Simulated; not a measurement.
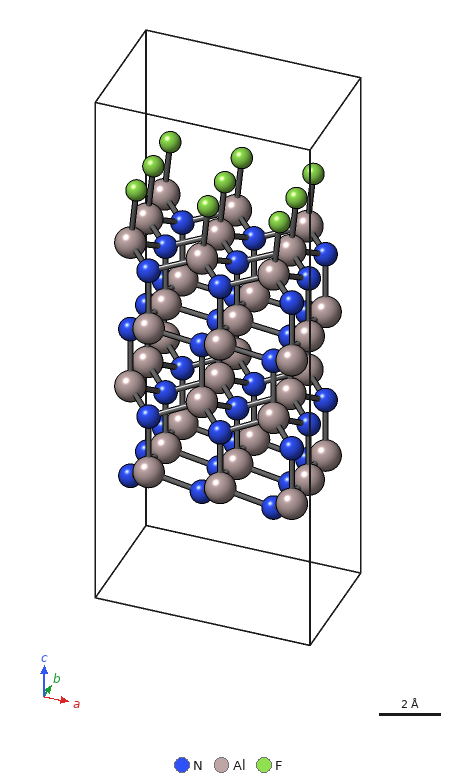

Figure 1. The structure (ball-and-stick view of the 3 × 3 repeat of the cell, with the vacuum cut short, seen slightly off an axis). An atom can appear more than once, as a periodic image. Near neighbours in the periodic cell (some may lie outside the picture): N has 3 Al at 1.88 Å; Al has 4 N at 1.85 to 1.96 Å; N has 4 Al at 1.85 to 1.96 Å; Al has 1 F at 2.02 Å and 3 N at 1.85 Å; F has 1 Al at 2.02 Å.

## Single-point calculation, with input and output: Al₄N₄F (part 1 of 4)

System: Al₄N₄F (slab, 9 atoms in the cell).
Method: DFT LDA, scalar-relativistic, plane waves, PAW, PAW set soft_1, spin-polarised.

The structure derives from an entry of the Crystallography Open Database. Figures and captions count atoms from 1; the log counts them from 0 in places.

## Input
```yaml
crystal:
  lattice:
    - [3.0886572978, 0.0, 0.0]
    - [-1.5443286489, 2.6748556835, 0.0]
    - [0.0, 0.0, 24.941742346]
  atoms:
    - { symbol: "N", position: [0.3333333333, 0.6666666667, 0.1603737199] }
    - { symbol: Al, position: [0.6666666667, 0.3333333333, 0.1837616914] }
    - { symbol: "N", position: [0.6666666667, 0.3333333333, 0.2594651445] }
    - { symbol: Al, position: [0.3333333333, 0.6666666667, 0.282853116] }
    - { symbol: "N", position: [0.3333333333, 0.6666666667, 0.3606935123] }
    - { symbol: Al, position: [0.6666666667, 0.3333333333, 0.3798521383] }
    - { symbol: "N", position: [0.6666666667, 0.3333333333, 0.4585332634] }
    - { symbol: Al, position: [0.3333333333, 0.6666666667, 0.4787854104] }
    - { symbol: F, position: [0.4444444444, 0.5555555556, 0.5561657303], spin: 1.0 }
basis:
  ecutwfc: 420
kpoints:
  mp_grid: { grid: [9, 9, 1] }
hamiltonian:
  xc: lda
  pseudopotentials: { kind: paw, paw: { folder: soft_1 } }
scf:
  occupations: { method: gaussian, width: 0.05 }
output:
  forces: true
  eigenvalues: true
  populations: true
  write_density: true
  write_potential: true
  elf: true
  volumetric_format: npy
magnetization:
  spin_polarized: true
efield:
  axis: 3
  dipole_correction: true
  ramp_width: 0.04
```

Run on 1 thread of Arm Neoverse V2, 24 GiB of memory available, shared host.

Command:
```bash
dft run input.yaml --threads 1 --pin off --max-ram 3072MiB --backend cpu --events-out ev --progress --plain --runs-dir out
```

## What the program printed
```
Warning: [file] the record states the generating functional pbe (its physics header spells it `PBE`), which answers neither for hamiltonian.xc's functional nor for the lda family's — results may be inconsistent (PPs are generated against a specific XC)
Warning: [file] the record states the generating functional pbe (its physics header spells it `PBE`), which answers neither for hamiltonian.xc's functional nor for the lda family's — results may be inconsistent (PPs are generated against a specific XC)
Warning: [file] the record states the generating functional pbe (its physics header spells it `PBE`), which answers neither for hamiltonian.xc's functional nor for the lda family's — results may be inconsistent (PPs are generated against a specific XC)
Engine: dft, aarch64-unknown-linux-gnu
Pseudopotentials: kind: paw
Pseudopotential: N, paw, valence charge 5, recommended cutoff 420 eV (normal), [file]
Pseudopotential: Al, paw, valence charge 3, recommended cutoff 420 eV (normal), [file]
Pseudopotential: F, paw, valence charge 7, recommended cutoff 420 eV (normal), [file]
Functional definition: SPW92
  exchange = slater_x
  correlation = pw_c
Crystal: 9 atoms, lattice volume = 206.062 Å³
Basis set: ecut = 420 eV, 4007 PW (Γ)
Bands: 29, of which v1, the nominal top of the filled ones, is band 20 counted from 1 (19 counted from 0)
Symmetry: 2 space group operations
k-points: 25 of 81 (time reversal used)
Non-local potential: N, projectors of the file, l = 0: 2, l = 1: 2, l = 2: 1
Non-local potential: Al, projectors of the file, l = 0: 2, l = 1: 2, l = 2: 1
Non-local potential: F, projectors of the file, l = 0: 2, l = 1: 2, l = 2: 1
PAW form: soft (Blöchl's): semilocal exchange-correlation on the pseudo side does not see the compensation charge
PAW frozen core: N, regenerated for the run's functional, and the local potential with it (the file was generated under x = pbe(κ = 0.804, μ = 0.2195149727645171), c = pbe(β = 0.06672455060314922))
PAW frozen core: Al, regenerated for the run's functional, and the local potential with it (the file was generated under x = pbe(κ = 0.804, μ = 0.2195149727645171), c = pbe(β = 0.06672455060314922))
PAW frozen core: F, regenerated for the run's functional, and the local potential with it (the file was generated under x = pbe(κ = 0.804, μ = 0.2195149727645171), c = pbe(β = 0.06672455060314922))
PAW one-centre angular grid: N, 110 points (default); XC on 64 Gauss nodes
PAW one-centre angular grid: Al, 110 points (default); XC on 64 Gauss nodes
PAW one-centre angular grid: F, 110 points (default); XC on 64 Gauss nodes
Initial density: superposition of atomic densities (neutral atoms: chi_scale 0, normalization atom)
Starting moments: Σ|m| = 1 μB on 1 of 9 sites
Initial wavefunctions: pseudopotential atomic-orbital guess
Functional: x = slater, c = lda
```

Timing: the LDA single point behind this (9 atoms in its input) took 5.3 min (wall time) on one thread of Arm Neoverse V2. The machine was shared, so the time is rough. The program was a development build.
